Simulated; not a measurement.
**C2H3NSi: single-point calculation**

The run: single-point calculation of C2H3NSi. Method and program: RKS PBE0-D4/def2-TZVPP.

The geometry comes from this level: PBE0-D4/def2-TZVP.

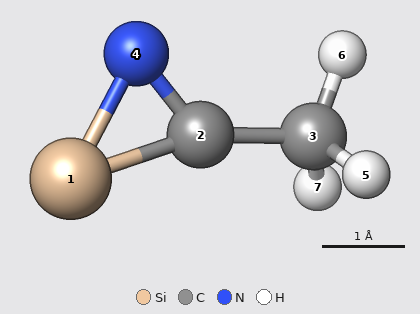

**Figure 1.** The structure as given in the input (ball-and-stick view, seen at a tilt; atoms are numbered from 1 in the order of the input). Bond lengths as drawn: C–C 1.48 Å, C–H 1.09 Å, C–N 1.29 Å, C–Si 1.80 Å and N–Si 1.79 Å.

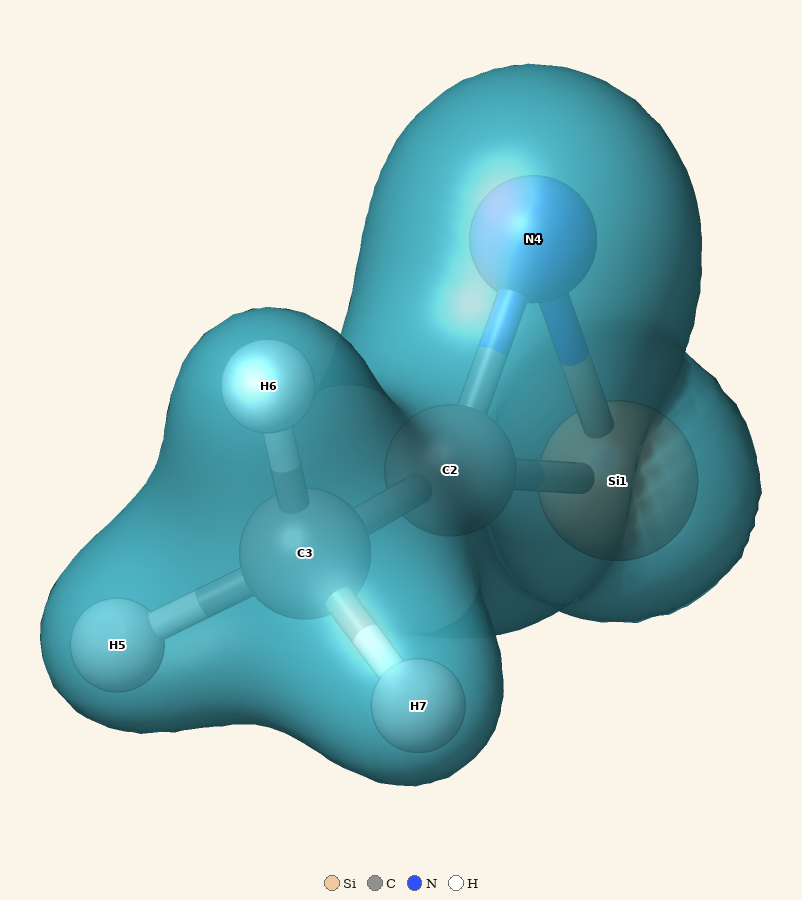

**Figure 2.** Isosurface of the electron density at 0.5 e/Å³ (cyan), seen at an oblique angle. At this value the surface is in one piece. On the grid the lowest density along these lines, outside the cores, is 2.6 e/Å³ (C–N, 1.29 Å), 1.8 e/Å³ (C–C, 1.48 Å), 0.79 e/Å³ (Si–N, 1.79 Å) and 0.76 e/Å³ (C–Si, 1.80 Å).

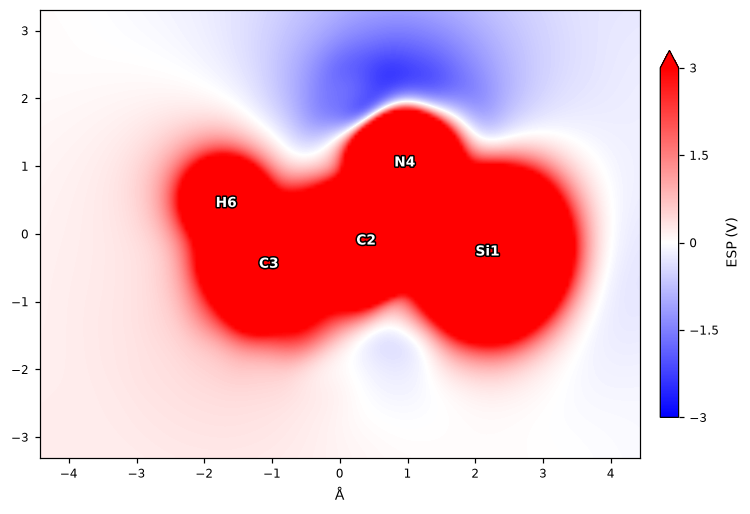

**Figure 3.** Molecular electrostatic potential on the plane of atoms C2, C3 and H6.

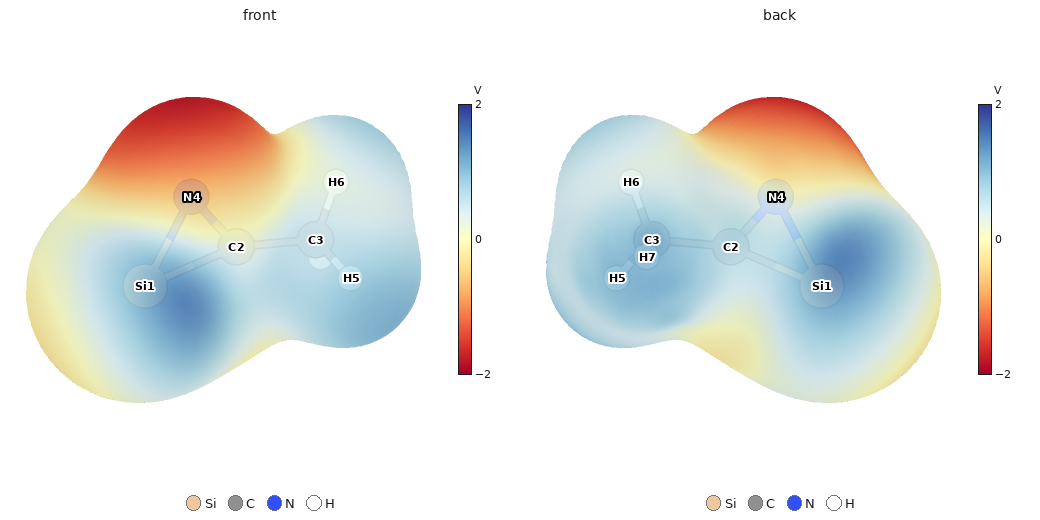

**Figure 4.** The molecular electrostatic potential painted on the density surface at 0.002 e/bohr³, seen at a tilt and from behind; the colour scale runs from red (negative) to blue (positive).

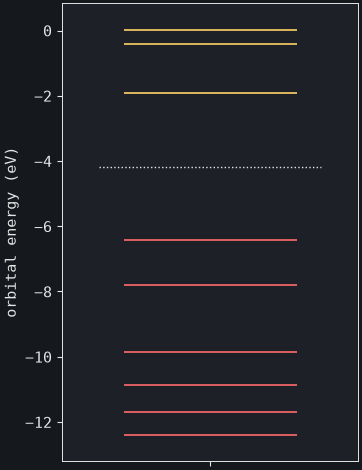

**Figure 5.** Orbital energies near the frontier; the dotted line parts filled from empty levels, and levels within 0.02 eV of each other stand side by side. Highest filled −6.43 eV, lowest empty −1.93 eV, 4.50 eV apart.

The input that produced these results follows, with the program's output.

### Input file
```yaml
crystal:
  periodic: [false, false, false]
  atoms:
    - {symbol: Si, position_ang: [-1.999065, -0.732190, -1.282382]}
    - {symbol: C, position_ang: [-0.621425, -0.206070, -0.245369]}
    - {symbol: C, position_ang: [0.724304, 0.226425, 0.183747]}
    - {symbol: N, position_ang: [-1.686454, -0.404309, 0.451063]}
    - {symbol: H, position_ang: [1.460669, -0.528780, -0.103039]}
    - {symbol: H, position_ang: [0.765158, 0.391795, 1.263148]}
    - {symbol: H, position_ang: [1.000133, 1.143950, -0.342345]}
basis:
  gaussian: {orbitals: def2-TZVPP}
hamiltonian: {xc: pbe0, dispersion: d4}
output: {orbitals: {seedname: orbitals}}
```

Command:
```bash
dft run in.yaml --threads 2 --pin off --events-out ev --progress --plain --max-ram 4352MiB
```

### Output
```
Functional definition: PBE0
  name "PBE0"
  cite "Adamo & Barone, J. Chem. Phys. 110, 6158 (1999) doi:10.1063/1.478522"
  cite "Perdew, Burke & Ernzerhof, Phys. Rev. Lett. 77, 3865 (1996) doi:10.1103/PhysRevLett.77.3865"
  parent pbe
  parameter a = 0.25
  parameter kappa = 0.804
  parameter beta = 0.06672455060314922
  exchange = (1 - a)*pbe_x(kappa = kappa, mu = beta*pi^2/3) + a*exact_x
  correlation = pbe_c(beta = beta)
983 factors; their error is unknown
mean field evaluation 1: about -11472.9069 eV, gradient 6.3e1 eV
mean field evaluation 2: about -11435.7210 eV, gradient 1.3e2 eV
mean field evaluation 4: about -11482.2432 eV, gradient 1.2e1 eV
mean field evaluation 8: about -11482.5264 eV, gradient 2.7e-1 eV
mean field evaluation 16: about -11482.5423 eV, gradient 6.8e-5 eV
mean field -11482.54228778 eV, -421.9756459290 hartree, gradient 6.8e-5 eV, S^2 0.000000; 0 other end points of the search recorded, 0 dependent functions left out
reference -11482.54231458 eV, -421.9756469140 hartree; 18, 18 occupied and 159, 159 virtual orbitals, 983 factors
Total energy: -11482.66364533 eV, -421.9801057370 hartree
```

### Results in brief

- outcome: converged
- total energy: −11482.6636 eV
- mean-field energy: −11482.5423 eV
- dispersion energy: −0.1213 eV
- SCF solution under orbital rotations: stable
- HOMO: −6.43 eV
- LUMO: −1.93 eV
- hardware: 2 threads of Arm Neoverse V1, 95 GiB of memory available, shared host
- wall time: 2.9 s (CPU time 5.5 s)
- peak memory: 0.34 GiB
